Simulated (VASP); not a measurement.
# Electron bands of ZnS, by element

Wurtzite-2H (ZnS), hexagonal, space group P6₃mc (No. 186), with a = 3.844 Å and c = 6.301 Å. Calculated in VASP with the PBE functional (8 × 8 × 4 k-points). The size of the dots shows how much of each state lies on each element, as shares of the weight projected on atoms.

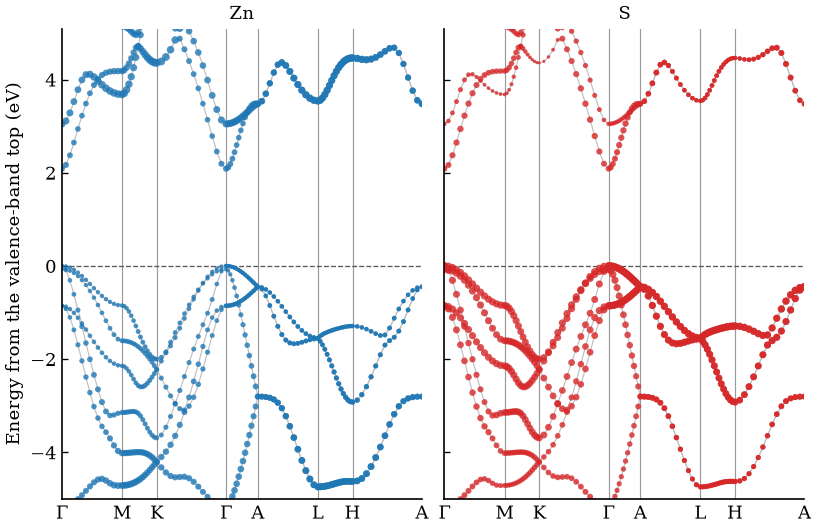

At the valence-band top, at Γ, 76 % of the weight lies on S and 24 % on Zn. At the conduction-band bottom, at Γ, 52 % of the weight lies on Zn and 48 % on S. Both band edges lie at Γ on this path. The smallest gap on the path, 2.09 eV, is a vertical one to within 0.01 eV. Gaps from PBE tend to fall short of measured ones, often by a third or more.

Run time: 42 s on 4 MPI ranks of Intel Xeon Platinum 8259CL at 2.50GHz (Skylake/Cascade Lake), shared host (VASP, SCF and bands, PBE, ZnS, 4 atoms, k-mesh 8×8×4, cutoff 400 eV).
